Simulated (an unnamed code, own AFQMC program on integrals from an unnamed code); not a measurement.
**HO+ (singlet): quantum Monte Carlo beside coupled cluster, cc-pVTZ**

Aim: compute HO+ (singlet) with auxiliary-field quantum Monte Carlo on the same integrals as coupled cluster, and set the energies side by side.

The runs use the unnamed code, Gaussian basis, and an in-house AFQMC program on its integrals; all values are calculated; cc-pVTZ, frozen cores.

To be run: PBE (unrestricted); r2SCAN (unrestricted); PBE0 (unrestricted); B3LYP (unrestricted); wB97M-V (unrestricted); B2PLYP (unrestricted); CCSD(T) on RHF; CCSDT(Q) on RHF; Phaseless AFQMC, CISD trial on RHF; Phaseless AFQMC, CISD trial on RHF; UHF; CCSD(T) on UHF; CCSDT(Q) on UHF; Phaseless AFQMC, CISD trial on UHF.

1 further run of the same task is left out (it didn't finish).

## (1) The geometry

The geometry is a PBE0/def2-TZVP stationary point (not a proven minimum) of the parent state, kept for this charge and spin.

2 atoms, charge 1, spin multiplicity 1.

Atoms are counted from 1 here; the program's logs count them from 0.

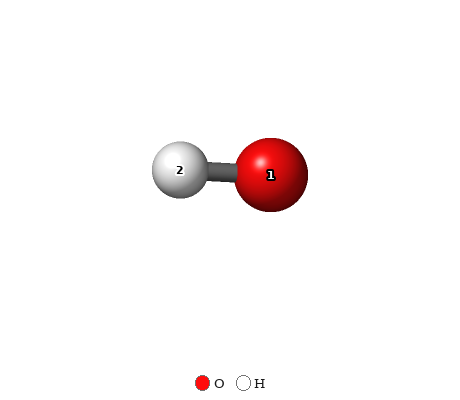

The structure; oxygen red, hydrogen white; atoms are numbered from 1 in the order of the file.

## (2) PBE (unrestricted)

File in.yaml:

```yaml
crystal:
  periodic: [false, false, false]
  atoms:
    - {symbol: O, position_ang: [0.000000, 0.000000, 0.000000]}
    - {symbol: H, position_ang: [0.000000, 0.000000, 0.973108]}
basis:
  gaussian: {orbitals: cc-pVTZ}
total_charge: 1
magnetization: {spin_polarized: true, initial_magnetization: 0}
hamiltonian: {xc: {name: PBE}}
output: {orbitals: {seedname: orbitals}}
```

Launch:

```
> dft run in.yaml --threads 1 --pin off --events-out ev --progress --plain --max-ram 1843MiB
```

Log:

```text
Functional definition: PBE
  name "PBE"
  cite "Perdew, Burke & Ernzerhof, Phys. Rev. Lett. 77, 3865 (1996) doi:10.1103/PhysRevLett.77.3865"
  parent pbe
  parameter kappa = 0.804
  parameter beta = 0.06672455060314922
  exchange = pbe_x(kappa = kappa, mu = beta*pi^2/3)
  correlation = pbe_c(beta = beta)
227 factors; their error is unknown
mean field evaluation 1: about -2038.8251 eV, gradient 3.7e1 eV
mean field evaluation 2: about -2037.9209 eV, gradient 4.0e1 eV
mean field evaluation 4: about -2042.8247 eV, gradient 8.5e0 eV
mean field evaluation 8: about -2042.9253 eV, gradient 5.2e0 eV
mean field evaluation 16: about -2043.3845 eV, gradient 2.6e0 eV
mean field evaluation 32: about -2042.9939 eV, gradient 6.8e-3 eV
mean field evaluation 64: about -2042.9858 eV, gradient 9.2e-6 eV
mean field -2045.34819259 eV, -75.1651596909 hartree, gradient 2.1e-5 eV, S^2 1.002547; 9 other end points of the search recorded, 0 dependent functions left out
reference -2045.34820275 eV, -75.1651600641 hartree; 4, 4 occupied and 40, 40 virtual orbitals, 227 factors
Total energy: -2045.34820275 eV, -75.1651600641 hartree
```

Run time: 1.8 s. Hardware: 1 thread of Arm Neoverse V1, shared host.

From the report: ⟨S²⟩ of the determinant 1.003 (pure singlet: 0.00). The determinant is far from a pure spin state, so its energy mixes those of several spin states (harmless only where they are near-degenerate, as at dissociation).

## (3) r2SCAN (unrestricted)

in.yaml: that of step 2 with these lines changed.

```diff
@@ -9,3 +9,2 @@
 magnetization: {spin_polarized: true, initial_magnetization: 0}
-hamiltonian: {xc: {name: PBE}}
-output: {orbitals: {seedname: orbitals}}
+hamiltonian: {xc: {name: r2SCAN}}
```

Launched as before.

Log:

```text
Functional definition: r2SCAN
  name "r2SCAN"
  cite "Furness, Kaplan, Ning, Perdew & Sun, J. Phys. Chem. Lett. 11, 8208 (2020) doi:10.1021/acs.jpclett.0c02405"
  cite "Furness, Kaplan, Ning, Perdew & Sun, J. Phys. Chem. Lett. 11, 9248 (2020) doi:10.1021/acs.jpclett.0c03077"
  parent r2scan
  parameter k0 = 0.174
  parameter k1 = 0.065
  parameter a1 = 4.9479
  exchange = r2scan_x(k0 = k0, k1 = k1, a1 = a1)
  correlation = r2scan_c
227 factors; their error is unknown
mean field evaluation 1: about -2040.9974 eV, gradient 3.3e1 eV
mean field evaluation 2: about -2041.1683 eV, gradient 3.1e1 eV
mean field evaluation 4: about -2044.0402 eV, gradient 6.3e0 eV
mean field evaluation 8: about -2044.0995 eV, gradient 3.3e0 eV
mean field evaluation 16: about -2046.8280 eV, gradient 1.5e-3 eV
mean field evaluation 32: about -2046.8281 eV, gradient 1.9e-3 eV
mean field -2046.82807103 eV, -75.2195442205 hartree, gradient 5.3e-5 eV, S^2 1.005042; 5 other end points of the search recorded, 0 dependent functions left out
reference -2046.82807373 eV, -75.2195443196 hartree; 4, 4 occupied and 40, 40 virtual orbitals, 227 factors
Total energy: -2046.82807373 eV, -75.2195443196 hartree
```

It took 2.6 s on 1 thread of Arm Neoverse V1, shared host.

From the report: ⟨S²⟩ of the determinant 1.005 (pure singlet: 0.00). The determinant is far from a pure spin state, so its energy mixes those of several spin states (harmless only where they are near-degenerate, as at dissociation).

## (4) PBE0 (unrestricted)

in.yaml: that of step 3 with these lines changed.

```diff
@@ -9,2 +9,3 @@
 magnetization: {spin_polarized: true, initial_magnetization: 0}
-hamiltonian: {xc: {name: r2SCAN}}
+hamiltonian: {xc: {name: PBE0}}
+output: {orbitals: {seedname: orbitals}}
```

The command is unchanged.

Log:

```text
Functional definition: PBE0
  name "PBE0"
  cite "Adamo & Barone, J. Chem. Phys. 110, 6158 (1999) doi:10.1063/1.478522"
  cite "Perdew, Burke & Ernzerhof, Phys. Rev. Lett. 77, 3865 (1996) doi:10.1103/PhysRevLett.77.3865"
  parent pbe
  parameter a = 0.25
  parameter kappa = 0.804
  parameter beta = 0.06672455060314922
  exchange = (1 - a)*pbe_x(kappa = kappa, mu = beta*pi^2/3) + a*exact_x
  correlation = pbe_c(beta = beta)
227 factors; their error is unknown
mean field evaluation 1: about -2040.5735 eV, gradient 3.0e1 eV
mean field evaluation 2: about -2041.4280 eV, gradient 2.4e1 eV
mean field evaluation 4: about -2043.1719 eV, gradient 7.7e-2 eV
mean field evaluation 8: about -2043.1675 eV, gradient 2.2e-3 eV
mean field evaluation 16: about -2045.1384 eV, gradient 2.9e0 eV
mean field evaluation 32: about -2043.1675 eV, gradient 1.5e-3 eV
mean field -2045.58454644 eV, -75.1738455346 hartree, gradient 1.4e-5 eV, S^2 1.003461; 4 other end points of the search recorded, 0 dependent functions left out
reference -2045.58455368 eV, -75.1738458008 hartree; 4, 4 occupied and 40, 40 virtual orbitals, 227 factors
Total energy: -2045.58455368 eV, -75.1738458008 hartree
```

It took 0.75 s on 1 thread of Arm Neoverse V1, shared host.

From the report: ⟨S²⟩ of the determinant 1.003 (pure singlet: 0.00). The determinant is far from a pure spin state, so its energy mixes those of several spin states (harmless only where they are near-degenerate, as at dissociation).

## (5) B3LYP (unrestricted)

in.yaml: that of step 4 with these lines changed.

```diff
@@ -9,3 +9,2 @@
 magnetization: {spin_polarized: true, initial_magnetization: 0}
-hamiltonian: {xc: {name: PBE0}}
-output: {orbitals: {seedname: orbitals}}
+hamiltonian: {xc: {name: B3LYP}}
```

Launched as before.

Log, shortened:

```text
Functional definition: B3LYP
  name "B3LYP"
  cite "Stephens, Devlin, Chabalowski & Frisch, J. Phys. Chem. 98, 11623 (1994) doi:10.1021/j100096a001"
  cite "Becke, Phys. Rev. A 38, 3098 (1988) doi:10.1103/PhysRevA.38.3098"
  cite "Lee, Yang & Parr, Phys. Rev. B 37, 785 (1988) doi:10.1103/PhysRevB.37.785"
  cite "Vosko, Wilk & Nusair, Can. J. Phys. 58, 1200 (1980) doi:10.1139/p80-159"
[...]
227 factors; their error is unknown
[...]
mean field -2047.64705434 eV, -75.2496413020 hartree, gradient 1.4e-5 eV, S^2 1.002760; 4 other end points of the search recorded, 0 dependent functions left out
reference -2047.64714014 eV, -75.2496444552 hartree; 4, 4 occupied and 40, 40 virtual orbitals, 227 factors
Total energy: -2047.64714014 eV, -75.2496444552 hartree
```

Wall time 0.99 s (1 thread of Arm Neoverse V1, shared host).

From the report: ⟨S²⟩ of the determinant 1.003 (pure singlet: 0.00). The determinant is far from a pure spin state, so its energy mixes those of several spin states (harmless only where they are near-degenerate, as at dissociation).

## (6) wB97M-V (unrestricted)

in.yaml: that of step 5 with these lines changed.

```diff
@@ -9,2 +9,3 @@
 magnetization: {spin_polarized: true, initial_magnetization: 0}
-hamiltonian: {xc: {name: B3LYP}}
+hamiltonian: {xc: {name: wB97M-V}}
+output: {orbitals: {seedname: orbitals}}
```

The command is unchanged.

Log, shortened:

```text
Functional definition: wB97M-V
  name "wB97M-V"
  cite "Mardirossian & Head-Gordon, J. Chem. Phys. 144, 214110 (2016) doi:10.1063/1.4952647"
  cite "Becke, J. Chem. Phys. 107, 8554 (1997) doi:10.1063/1.475007"
  cite "Vydrov & Van Voorhis, J. Chem. Phys. 133, 244103 (2010) doi:10.1063/1.3521275"
  # Of w^i u^j: cxij and so on, Table III.
[...]
  gx(w, u) = 1 - cx + cx01*u + cx10*w
  gss(w, u) = css00 + css04*u^4 + css10*w + css20*w^2 + css43*w^4*u^3
  gos(w, u) = cos00 + cos10*w + (cos20 + cos21*u)*w^2 + (cos60 + cos61*u)*w^6
[...]
      + integral(e_c_pw_mod_opposite_spin*gos(b97_w_opposite, b97_u_opposite)) + vv10(b, c)
227 factors; their error is unknown
48 factors; integrals over basis functions are off by at most 4.1e-5 eV
[...]
mean field -2046.88720159 eV, -75.2217172284 hartree, gradient 5.1e-5 eV, S^2 1.002072; 3 other end points of the search recorded, 0 dependent functions left out
reference -2046.88721342 eV, -75.2217176633 hartree; 4, 4 occupied and 40, 40 virtual orbitals, 227 factors
Total energy: -2046.88721342 eV, -75.2217176633 hartree
```

It took 3.1 s on 1 thread of Arm Neoverse V1, shared host.

From the report: ⟨S²⟩ of the determinant 1.002 (pure singlet: 0.00). The determinant is far from a pure spin state, so its energy mixes those of several spin states (harmless only where they are near-degenerate, as at dissociation).

## (7) B2PLYP (unrestricted)

in.yaml: that of step 6 with these lines changed.

```diff
@@ -9,3 +9,3 @@
 magnetization: {spin_polarized: true, initial_magnetization: 0}
-hamiltonian: {xc: {name: wB97M-V}}
-output: {orbitals: {seedname: orbitals}}
+hamiltonian: {xc: {name: B2PLYP}}
+correlation: {electrons: outside_noble_gas}
```

Same command.

Log, shortened:

```text
Functional definition: B2PLYP
  name "B2PLYP"
  cite "Grimme, J. Chem. Phys. 124, 034108 (2006) doi:10.1063/1.2148954"
  cite "Becke, Phys. Rev. A 38, 3098 (1988) doi:10.1103/PhysRevA.38.3098"
  cite "Lee, Yang & Parr, Phys. Rev. B 37, 785 (1988) doi:10.1103/PhysRevB.37.785"
[...]
259 factors; integrals over basis functions are off by at most 8.8e-4 eV
[...]
mean field -2045.16992992 eV, -75.1586086586 hartree, gradient 3.4e-7 eV, S^2 1.004493; 4 other end points of the search recorded, 0 dependent functions left out
1 core orbitals not correlated: weight in the atoms' cores, before any rotation towards them, 1.000 or more for the frozen orbitals, at most 0.000 for the correlated occupied ones
reference -2045.16998302 eV, -75.1586106100 hartree; 3, 3 occupied and 40, 40 virtual orbitals, 259 factors
second order -4.57296713 eV of doubles, -0.00000000 eV of singles
Total energy: -2046.40468414 eV, -75.2039850394 hartree
```

Run time: 1 s. Hardware: 1 thread of Arm Neoverse V1, shared host.

From the report: ⟨S²⟩ of the determinant 1.004 (pure singlet: 0.00). The determinant is far from a pure spin state, so its energy mixes those of several spin states (harmless only where they are near-degenerate, as at dissociation).

## (8) CCSD(T) on RHF

File in.yaml:

```yaml
crystal:
  periodic: [false, false, false]
  atoms:
    - {symbol: O, position_ang: [0.000000, 0.000000, 0.000000]}
    - {symbol: H, position_ang: [0.000000, 0.000000, 0.973108]}
basis:
  gaussian: {orbitals: cc-pVTZ}
total_charge: 1
magnetization: {spin_polarized: false}
correlation: {method: ccsd_t, electrons: outside_noble_gas, hamiltonian_folder: ham}
```

Launched as before.

Log, shortened:

```text
Functional definition: HF
  name "HF"
  cite "Fock, Z. Phys. 61, 126 (1930) doi:10.1007/BF01340294"
  parent pbe
[...]
259 factors; integrals over basis functions are off by at most 8.8e-4 eV
[...]
mean field -2037.17960349 eV, -74.8649695782 hartree, gradient 6.5e-7 eV, S^2 0.000000; 2 other end points of the search recorded, 0 dependent functions left out; unrestricted orbitals would lower it
unrestricted determinant -2039.82010745 eV, -74.9620063091 hartree, S^2 1.0078
1 core orbitals not correlated: weight in the atoms' cores, before any rotation towards them, 1.000 or more for the frozen orbitals, at most 0.000 for the correlated occupied ones
reference -2037.17960349 eV, -74.8649695782 hartree; 3, 3 occupied and 40, 40 virtual orbitals, 259 factors
second order -4.49598550 eV of doubles, -0.00000000 eV of singles
cycle   1  -4.95789714 eV  change   -4.6e-1 eV  update   4.5e-2
[...]
cycle  13  -5.40143250 eV  change    1.6e-6 eV  update   4.0e-7
perturbative correction -0.28449586 eV, -0.0104550299 hartree
Total energy: -2042.86553184 eV, -75.0739235911 hartree
```

Wall time 0.39 s (1 thread of Arm Neoverse V1, shared host).

From the report: correlation -5.6859 eV; T1 0.006; largest double amplitude 0.35.

This run also writes the integrals to the folder ham.

## (9) CCSDT(Q) on RHF

in.yaml: that of step 8 with these lines changed.

```diff
@@ -9,2 +9,2 @@
 magnetization: {spin_polarized: false}
-correlation: {method: ccsd_t, electrons: outside_noble_gas, hamiltonian_folder: ham}
+correlation: {method: ccsdt_q, electrons: outside_noble_gas}
```

Same command.

Log, shortened:

```text
Functional definition: HF
  name "HF"
  cite "Fock, Z. Phys. 61, 126 (1930) doi:10.1007/BF01340294"
  parent pbe
[...]
489 factors; integrals over basis functions are off by at most 2.1e-7 eV
[...]
mean field -2037.17960195 eV, -74.8649695218 hartree, gradient 6.1e-7 eV, S^2 0.000000; 2 other end points of the search recorded, 0 dependent functions left out; unrestricted orbitals would lower it
[...]
unrestricted determinant -2039.82010778 eV, -74.9620063211 hartree, S^2 1.0078
1 core orbitals not correlated: weight in the atoms' cores, before any rotation towards them, 1.000 or more for the frozen orbitals, at most 0.000 for the correlated occupied ones
reference -2037.17960195 eV, -74.8649695218 hartree; 3, 3 occupied and 40, 40 virtual orbitals, 489 factors
second order -4.49600680 eV of doubles, -0.00000000 eV of singles
cycle   1  -4.95790478 eV  change   -4.6e-1 eV  update   4.9e-2
[...]
cycle  23  -5.96971602 eV  change    1.8e-9 eV  update   5.9e-8
perturbative correction -0.02621545 eV, -0.0009634001 hartree
WARN: these amplitudes may be one of several solutions (largest doubles amplitude 0.95, level shift 0.00 eV)
Total energy: -2043.17553342 eV, -75.0853159392 hartree
```

Run time: 3.7 s. Hardware: 1 thread of Arm Neoverse V1, shared host.

From the report: correlation -5.9959 eV; T1 0.007; largest double amplitude 0.95. The report flags that the cluster equations may have other roots.

## (10) Phaseless AFQMC, CISD trial on RHF

It reads the integrals that the CCSD(T) run on this determinant wrote.

Launch:

```
> afqmc ham --method phaseless --trial cisd --walkers 60 --populations 1 --least-time 40 --time-step 0.005 --steps-per-block 50 --equilibration-blocks 28 --max-blocks 300 --target-error 0.00029 --factor-cut 1e-05 --seed 3474 --release-times 0.24,0.51,0.99,1.62,2.4 --release-step 0.03 --release-every 4 --taylor-order 6
```

Log:

```text
orbitals 43  electrons 3 3  factors 258 of 259
reference energy -74.86496958 Eh
CCSD correlation -0.19849871 Eh in 13 cycles, weight of the determinant in the CISD state 0.8493
energy of the start -75.063468 Eh
 block  time / (1/Eh)  mean weight  energy / Eh
     1     0.250  1.0000  -75.063486
     2     0.500  0.9984  -75.068769
     3     0.750  1.0028  -75.066563
     4     1.000  1.0009  -75.069298
     5     1.250  0.9976  -75.066464
     6     1.500  1.0003  -75.067466
     7     1.750  0.9950  -75.071933
     8     2.000  1.0030  -75.063878
     9     2.250  1.0015  -75.068263
    10     2.500  0.9954  -75.067351
    17     4.250  0.9998  -75.071737
    25     6.250  0.9998  -75.070247
    33     8.250  0.9977  -75.075354
    41    10.250  1.0041  -75.074082
    49    12.250  1.0027  -75.077595
    57    14.250  0.9993  -75.087089
    65    16.250  0.9996  -75.078785
    73    18.250  0.9995  -75.074049
    81    20.250  1.0000  -75.079652
    89    22.250  0.9981  -75.068344
    97    24.250  0.9976  -75.065255
   105    26.250  1.0010  -75.086220
   113    28.250  1.0008  -75.088394
   121    30.250  1.0053  -75.084887
   129    32.250  0.9971  -75.102103
   137    34.250  1.0021  -75.075391
   145    36.250  1.0022  -75.081293
   153    38.250  1.0006  -75.078306
   161    40.250  0.9984  -75.068853
   169    42.250  1.0032  -75.073044
   177    44.250  0.9852  -75.073677
   185    46.250  0.9991  -75.075564
   193    48.250  0.9989  -75.092141
   201    50.250  1.0038  -75.068900
   209    52.250  0.9992  -75.078228
   217    54.250  0.9978  -75.083130
   225    56.250  1.0006  -75.081562
   233    58.250  1.0045  -75.077980
   241    60.250  0.9953  -75.079725
   249    62.250  1.0004  -75.082016
   257    64.250  0.9980  -75.075240
   265    66.250  0.9984  -75.084665
   273    68.250  1.0019  -75.064426
   281    70.250  0.9981  -75.072175
   289    72.250  1.0008  -75.074406
   297    74.250  1.0001  -75.068395
   305    76.250  1.0030  -75.078924
   313    78.250  1.0021  -75.073918
   321    80.250  1.0004  -75.079150
blocks merged  error / Eh  count
     1  0.000433  300
     2  0.000486  150
     4  0.000574  75
     8  0.000634  37
    16  0.000641  18
    32  0.000683  9
released: time / (1/Eh)  energy / Eh  error  mean overlap
  0.24  -75.078665  0.000985  0.9986
  0.51  -75.079917  0.000916  0.9978
  0.99  -75.080725  0.001285  0.9833
  1.62  -75.082495  0.001849  0.9638
  2.40  -75.077626  0.002542  0.9240
energy -75.078887 +/- 0.000641 Eh
```

Hardware: 1 thread of Arm Neoverse V1, shared host.

Energy -2043.0006 ± 0.0174 eV. Caveats: constraint bias not in the error; error above the target.

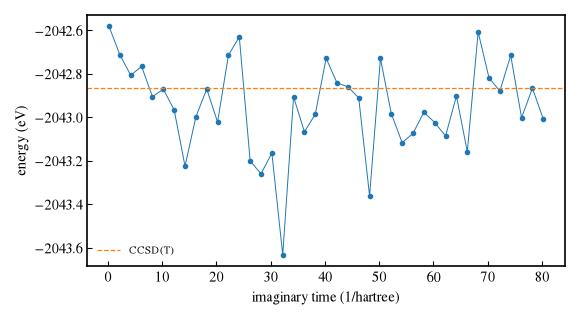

Block energies along the walk.

## (11) Phaseless AFQMC, CISD trial on RHF (settings varied)

It reads the integrals that the CCSD(T) run on this determinant wrote.

Launch:

```
> afqmc ham --method phaseless --trial cisd --walkers 80 --populations 1 --least-time 40 --time-step 0.0025 --steps-per-block 10 --equilibration-blocks 240 --max-blocks 800 --target-error 0.00058 --factor-cut 1e-05 --seed 1910 --taylor-order 6
```

Log:

```text
orbitals 43  electrons 3 3  factors 258 of 259
reference energy -74.86496958 Eh
CCSD correlation -0.19849871 Eh in 13 cycles, weight of the determinant in the CISD state 0.8493
energy of the start -75.063468 Eh
 block  time / (1/Eh)  mean weight  energy / Eh
     1     0.025  1.0010  -75.063116
     2     0.050  1.0001  -75.062936
     3     0.075  1.0009  -75.062824
     4     0.100  0.9997  -75.062857
     5     0.125  0.9991  -75.063007
     6     0.150  0.9989  -75.063271
     7     0.175  0.9995  -75.063354
     8     0.200  0.9987  -75.063414
     9     0.225  1.0001  -75.063295
    10     0.250  0.9991  -75.063373
    27     0.675  1.0004  -75.066192
    53     1.325  0.9989  -75.065928
    79     1.975  0.9999  -75.075189
   105     2.625  1.0000  -75.073522
   131     3.275  0.9985  -75.069192
   157     3.925  0.9997  -75.074253
   183     4.575  0.9996  -75.072475
   209     5.225  0.9998  -75.068473
   235     5.875  1.0023  -75.066018
   261     6.525  1.0000  -75.074760
   287     7.175  1.0005  -75.068873
   313     7.825  0.9993  -75.065455
   339     8.475  1.0003  -75.068389
   365     9.125  1.0024  -75.065970
   391     9.775  0.9993  -75.065094
   417    10.425  1.0011  -75.073885
   443    11.075  0.9998  -75.076250
   469    11.725  0.9990  -75.084043
   495    12.375  0.9993  -75.076719
   521    13.025  1.0009  -75.073364
   547    13.675  1.0011  -75.067531
   573    14.325  0.9998  -75.079773
   599    14.975  0.9993  -75.073560
   625    15.625  0.9994  -75.078147
   651    16.275  1.0001  -75.073773
   677    16.925  0.9997  -75.078302
   703    17.575  0.9997  -75.077894
   729    18.225  1.0016  -75.079905
   755    18.875  0.9979  -75.074042
   781    19.525  1.0013  -75.091182
   807    20.175  0.9985  -75.079735
   833    20.825  0.9991  -75.071849
   859    21.475  1.0004  -75.064357
   885    22.125  1.0012  -75.078723
   911    22.775  1.0006  -75.075836
   937    23.425  1.0013  -75.080893
   963    24.075  1.0000  -75.070381
   989    24.725  1.0008  -75.075256
  1015    25.375  1.0007  -75.075574
blocks merged  error / Eh  count
     1  0.000204  800
     2  0.000278  400
     4  0.000376  200
     8  0.000497  100
    16  0.000660  50
    32  0.000817  25
    64  0.001044  12
energy -75.075796 +/- 0.000817 Eh
```

Hardware: 1 thread of Arm Neoverse V1, shared host.

Energy -2042.9165 ± 0.0222 eV. The run doesn't count as converged. Caveats: constraint bias not in the error; error not settled; halves of the run differ. The error still grows with block length (0.0180 to 0.0284 eV), so the bar may be too small.

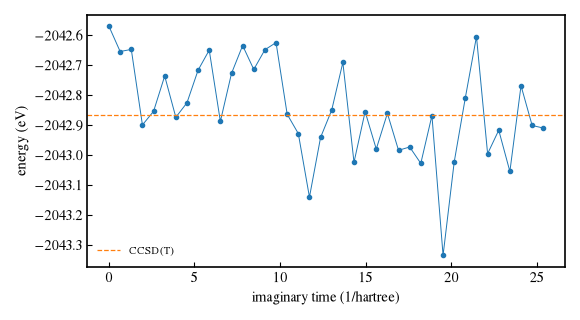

Block energies along the walk.

## (12) UHF

in.yaml: that of step 9 with these lines changed.

```diff
@@ -8,3 +8,4 @@
 total_charge: 1
-magnetization: {spin_polarized: false}
-correlation: {method: ccsdt_q, electrons: outside_noble_gas}
+magnetization: {spin_polarized: true, initial_magnetization: 0}
+hamiltonian: {xc: hf}
+output: {orbitals: {seedname: orbitals}}
```

Launch:

```
> dft run in.yaml --threads 1 --pin off --events-out ev --progress --plain --max-ram 1843MiB
```

Log:

```text
Functional definition: HF
  name "HF"
  cite "Fock, Z. Phys. 61, 126 (1930) doi:10.1007/BF01340294"
  parent pbe
  exchange = exact_x
  correlation = 0
276 factors; their error is unknown
mean field evaluation 1: about -2036.6082 eV, gradient 1.4e1 eV
mean field evaluation 2: about -2037.1330 eV, gradient 3.8e0 eV
mean field evaluation 4: about -2037.1725 eV, gradient 8.4e-2 eV
mean field evaluation 8: about -2037.1796 eV, gradient 1.5e-5 eV
mean field evaluation 16: about -2039.8215 eV, gradient 9.4e-5 eV
mean field evaluation 32: about -2037.1471 eV, gradient 3.8e0 eV
mean field -2039.82010817 eV, -74.9620063356 hartree, gradient 2.5e-6 eV, S^2 1.007834; 2 other end points of the search recorded, 0 dependent functions left out
reference -2039.82010817 eV, -74.9620063356 hartree; 4, 4 occupied and 40, 40 virtual orbitals, 276 factors
Total energy: -2039.82010817 eV, -74.9620063356 hartree
```

Wall time 0.15 s (1 thread of Arm Neoverse V1, shared host).

From the report: ⟨S²⟩ of the determinant 1.008 (pure singlet: 0.00). The determinant is far from a pure spin state, so its energy mixes those of several spin states (harmless only where they are near-degenerate, as at dissociation).

(Part 1 of 2 ends here.)
